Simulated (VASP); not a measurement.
# Structure of CoO

CoO in the tetragonal space group I4/mmm, a = 3.012 Å and c = 4.210 Å. Cell and atoms were relaxed with PBE in VASP.

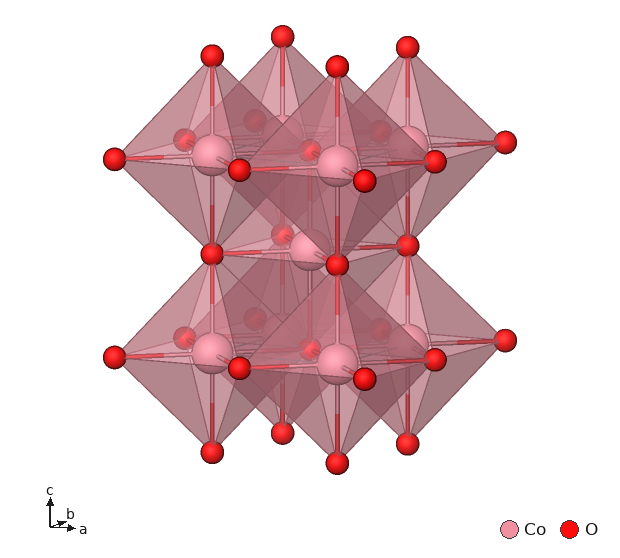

The Co atoms sit inside the shaded polyhedra. Thin lines mark the conventional cell. Atoms beyond the cell are drawn where they complete the neighbours of those inside.

Around each Co lie six O, at the corners of an octahedron, 2.10–2.13 Å away. The CoO₆ octahedra share edges and corners with one another. Each O is bound to six Co. The bonds link all atoms into one three-dimensional net.

The conventional cell holds 2 formula units in 38.2 Å³, which makes a density of 6.52 g/cm³. The relaxed cell's volume is 0.4 % smaller than the measured one.

The run (VASP, relaxation (driven by ASE), PBE, spin-polarised, CoO, 2 atoms, k-mesh 18×18×18, cutoff 520 eV) took 28 min on 2 MPI ranks of AMD EPYC 7571, shared host.
